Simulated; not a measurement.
# ZnO: single-point calculation

The run: single-point calculation of ZnO (P6₃mc, 4 atoms in the cell). Method and program: DFT PBE, scalar-relativistic, plane waves, PAW, PAW set soft_1, no spin polarisation.

The structure derives from an entry of the Crystallography Open Database. Figures and captions count atoms from 1; the log counts them from 0 in places.

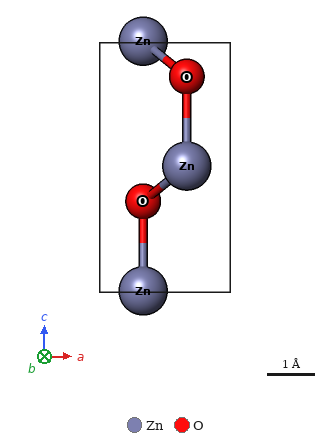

Figure 1. The structure (ball-and-stick view of the cell of the calculation, along the b axis).

**Input**
```yaml
crystal:
  lattice:
    - [3.2797238684, 0.0, 0.0]
    - [-1.6398619342, 2.8403241874, 0.0]
    - [0.0, 0.0, 5.4171247259]
  atoms:
    - { symbol: Zn, position: [0.3333333333, 0.6666666667, 0.0055170852] }
    - { symbol: Zn, position: [0.6666666667, 0.3333333333, 0.5055170852] }
    - { symbol: O, position: [0.3333333333, 0.6666666667, 0.3641273523] }
    - { symbol: O, position: [0.6666666667, 0.3333333333, 0.8641273523] }
basis:
  ecutwfc: 520.0
kpoints:
  mp_grid: { grid: [9, 9, 6] }
hamiltonian:
  xc: pbe
  pseudopotentials: { kind: paw, paw: { folder: soft_1 } }
scf:
  occupations: { method: gaussian, width: 0.05 }
output:
  forces: true
  stress: true
  eigenvalues: true
  write_density: true
  write_potential: true
  elf: true
  volumetric_format: npy
```

Run as:
```bash
dft run input.yaml --threads 1 --pin off --max-ram 2048MiB --backend cpu --events-out ev --progress --plain --runs-dir out
```

**Output**
```
Engine: dft, aarch64-unknown-linux-gnu
Pseudopotentials: kind: paw
Pseudopotential: Zn, paw, valence charge 12, recommended cutoff 420 eV (normal), [file]
Pseudopotential: O, paw, valence charge 6, recommended cutoff 420 eV (normal), [file]
Functional definition: PBE
  parameter kappa = 0.804
  parameter beta = 0.06672455060314922
  exchange = pbe_x(kappa = kappa, mu = beta*pi^2/3)
  correlation = pbe_c(beta = beta)
Crystal: 4 atoms, lattice volume = 50.463 Å³
Basis set: ecut = 520 eV, 1341 PW (Γ), exchange–correlation on 50×50×90 points (8 copies of the dense FFT grid, shifted against one another)
Bands: 22, of which v1, the nominal top of the filled ones, is band 18 counted from 1 (17 counted from 0)
Symmetry: 12 space group operations
Space group: P63mc (ITA 186), of the structure as read, at distance tolerance 3.7e-5 Å
k-points: 48 of 486 (time reversal used)
Non-local potential: Zn, projectors of the file, l = 0: 2, l = 1: 2, l = 2: 3, l = 3: 1
Non-local potential: O, projectors of the file, l = 0: 2, l = 1: 2, l = 2: 1
PAW form: soft (Blöchl's): semilocal exchange-correlation on the pseudo side does not see the compensation charge
PAW one-centre angular grid: Zn, 590 points (default); XC on 64 Gauss nodes
PAW one-centre angular grid: O, 110 points (default); XC on 64 Gauss nodes
Initial density: superposition of atomic densities (chi_scale 0.1, normalization cell, long waves kept (reshape's long-wave potential 0.00 eV rms))
Initial wavefunctions: pseudopotential atomic-orbital guess
Functional: x = pbe(κ = 0.804, μ = 0.2195149727645171), c = pbe(β = 0.06672455060314922)
SCF iter   1: F=—  HF=-7774.613688 eV  |F-HF|=—  |Δ(HF+E_count)|=         —  Δρ=1.09e-1  dr2=3.15e0  ethr=3.10e-3  ⟨swp⟩=6.0  Hψ=5238  notcnv=0
preconditioner: auto → Resta (q_TF=auto, 2.579 Å⁻¹)  ε∞=6.4  [insulator: Δε(μ)=0.961 eV  Ē_g=13.490 eV  σ=0.050 eV  W_gap=1.00  n_scr=22 (ndim 8)  ℏωp=31.4 eV  f_vac=0.001  D(μ)=0.00/eV (n_scr^D=0)  ε∞_Penn≈6.4]
SCF iter   2: F=—  HF=-7773.767937 eV  |F-HF|=—  |Δ(HF+E_count)|=   8.46e-1  Δρ=2.38e-2  dr2=2.22e-1  ethr=3.10e-3  ⟨swp⟩=2.5  Hψ=2440  notcnv=0
SCF iter   3: F=—  HF=-7773.654099 eV  |F-HF|=—  |Δ(HF+E_count)|=   1.14e-1  Δρ=1.78e-2  dr2=1.39e-1  ethr=6.15e-4  ⟨swp⟩=2.0  Hψ=2400  notcnv=0
SCF iter   4: F=—  HF=-7773.648783 eV  |F-HF|=—  |Δ(HF+E_count)|=   5.32e-3  Δρ=7.83e-3  dr2=1.95e-2  ethr=3.86e-4  ⟨swp⟩=2.0  Hψ=2016  notcnv=0
SCF iter   5: F=—  HF=-7773.661067 eV  |F-HF|=—  |Δ(HF+E_count)|=   1.23e-2  Δρ=2.03e-3  dr2=2.76e-3  ethr=5.43e-5  ⟨swp⟩=2.0  Hψ=2400  notcnv=0
SCF iter   6: F=—  HF=-7773.661448 eV  |F-HF|=—  |Δ(HF+E_count)|=   3.81e-4  Δρ=9.25e-4  dr2=2.80e-4  ethr=7.67e-6  ⟨swp⟩=2.2  Hψ=1863  notcnv=0
SCF iter   7: F=—  HF=-7773.661655 eV  |F-HF|=—  |Δ(HF+E_count)|=   2.08e-4  Δρ=1.92e-4  dr2=9.73e-6  ethr=7.78e-7  ⟨swp⟩=2.0  Hψ=1757  notcnv=0
SCF iter   8: F=—  HF=-7773.661670 eV  |F-HF|=—  |Δ(HF+E_count)|=   1.45e-5  Δρ=3.17e-5  dr2=6.20e-7  ethr=2.70e-8  ⟨swp⟩=2.0  Hψ=1825  notcnv=0
SCF iter   9: F=-7773.661671 eV  HF=-7773.661671 eV  |F-HF|=2.23e-8  |Δ(HF+E_count)|=   9.60e-7  Δρ=4.77e-6  dr2=1.45e-8  ethr=2.78e-10  ⟨swp⟩=11.0  Hψ=9184  notcnv=0
SCF 1 converged in 9 iterations: F = -7773.661671 eV  dr2 = 1.45e-8
  greatest PAW one-centre occupation: 0.987 electrons in one spin orbital (limit 2), on the Zn atom at site 1 (counted from 0), in its partial waves of l = 2
SCF converged after 9 iterations
Free energy (F): -7773.661671 eV
Harris-Foulkes:  -7773.661671 eV  (|F-HF|=2.23e-8)
Internal energy: -7773.661671 eV  (E = F + TS)
E sigma→0 (E₀):  -7773.661671 eV
Fermi energy:    6.681502 eV
--- Per-component energies (eV) ---
  E_band       = 39.295135
  E_kinetic    = 625.834909
  E_local      = -4526.784940  (includes V_loc(G=0)·N_el)
  E_nonlocal   = 1757.705303
  E_hartree    = 1700.349521
  E_xc         = -297.174906
  E_vxc        = -280.996116  (∫ρ·V_xc dr)
  E_paw        = -4127.192271  (= ΣΔE_a)
  E_vpaw       = -937.163537  (= ΣTr[D̂ρ^β])
  E_aug_tail   = 0.000599  (compensation charges beyond the density's cutoff)
  E_ewald      = -2906.399885
  E_smearing   = -0.000000  (= −TS)
  E_closure    = 0.000000  (closes the sum)
  Σ components = -7773.661671   (vs F -7773.661671, Δ=0.00e0)
--- Forces (eV/Å), atoms counted from 1 ---
  atom   1  Zn     0.00000000    -0.00000000    -0.56063550
  atom   2  Zn    -0.00000000     0.00000000    -0.56063550
  atom   3  O      0.00000000     0.00000000     0.56062047
  atom   4  O      0.00000000    -0.00000000     0.56062047
  max |Σ_I F_I| component: 3.01e-5 eV/Å
--- Stress (GPa, compression-positive) ---
       -3.724920      -0.000000       0.000000
        0.000000      -3.724920       0.000000
       -0.000000       0.000000      -0.469843
  P = ⅓ Tr σ = -2.6399 GPa (-26.399 kbar)
--- Band table (eV; the first three rows and the last of 48) ---
  k-point 0: bands = ["-11.3074", "-10.6671", "0.7197", "0.9478", "0.9499", "0.9499", "1.1883", "1.1883", "1.8649", "1.8649", "2.0507", "2.0507", "2.1917", "5.4987", "5.4987", "6.2580", "6.3324", "6.3324", "7.0282", "11.5456", "14.2164", "19.1950"]
  k-point 1: bands = ["-11.2668", "-10.7124", "0.6852", "0.8074", "0.9605", "0.9605", "1.1659", "1.1659", "1.8810", "1.8810", "2.0427", "2.0427", "2.5164", "5.5559", "5.5559", "5.6752", "6.2778", "6.2778", "7.6715", "11.2522", "14.4885", "18.9337"]
  k-point 2: bands = ["-11.1542", "-10.8343", "0.6114", "0.6288", "0.9929", "0.9929", "1.1102", "1.1102", "1.9226", "1.9226", "2.0168", "2.0168", "3.2112", "4.8573", "5.7113", "5.7113", "6.1278", "6.1278", "8.6363", "10.5410", "15.1840", "17.5109"]
  k-point 47: bands = ["-10.5292", "-10.5292", "0.8446", "0.8446", "1.0593", "1.0593", "1.6037", "1.6037", "1.8696", "1.8696", "2.3252", "2.3252", "2.7926", "2.7926", "3.9929", "3.9929", "5.0775", "5.0775", "13.9408", "13.9408", "14.0344", "14.0344"]
```

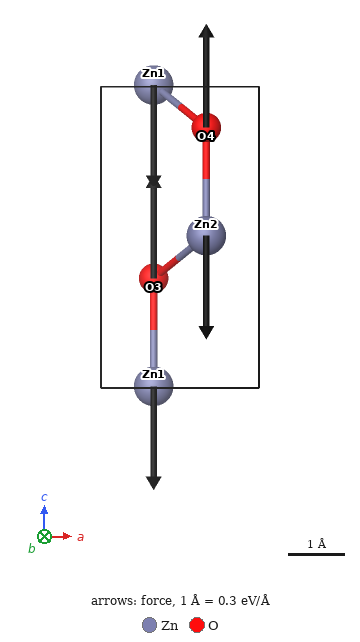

Figure 2. Forces on the atoms as black arrows (ball-and-stick view of the cell of the calculation, along the b axis; atoms are numbered from 1 in the order of the input). The largest act on Zn1, Zn2 (0.56 eV/Å); O3, O4 (0.56 eV/Å). The geometry is not a stationary point of this energy.

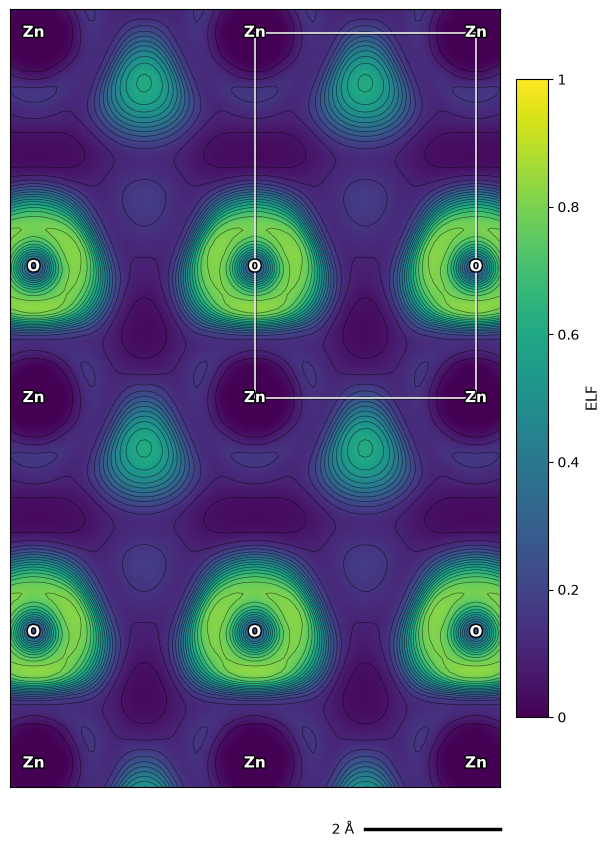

Figure 3. Electron localisation function on the (010) plane of the conventional cell. Atoms in the plane: Zn and O. Zn–O (1.94 Å): the ELF is about 0.25 at the midpoint. In a PAW calculation such maps are meaningful between the atoms, not at the nuclei.

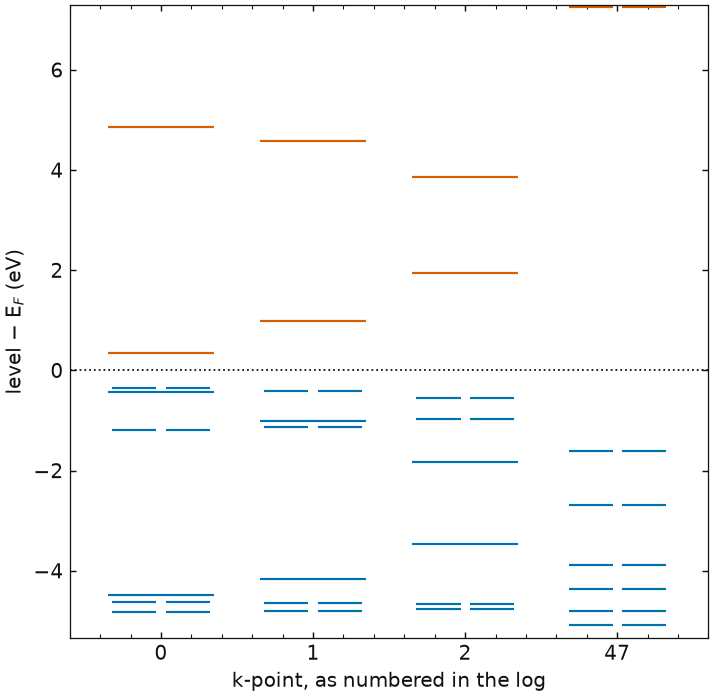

Figure 4. Kohn–Sham levels near the Fermi level (dotted) at the few k-points that the log prints; levels within 0.02 eV of each other stand side by side. Among these points the highest filled and lowest empty levels are 0.70 eV apart, which is the gap on the mesh.

**Summary**

| quantity | value |
| --- | --- |
| outcome | converged |
| space group (tolerance 0.01 Å) | P6₃mc (186) |
| electrons treated | 36 |
| free energy | −7773.6617 eV |
| Fermi energy | 6.682 eV |
| gap on the k-point mesh | 0.70 eV |
| pressure | −2.64 GPa |
| largest force (length of the vector) | 0.561 eV/Å |
| hardware | 1 thread of Arm Neoverse N1, 98 GiB of memory available, shared host |
| wall time | 21 s |
| peak memory | 0.36 GiB |
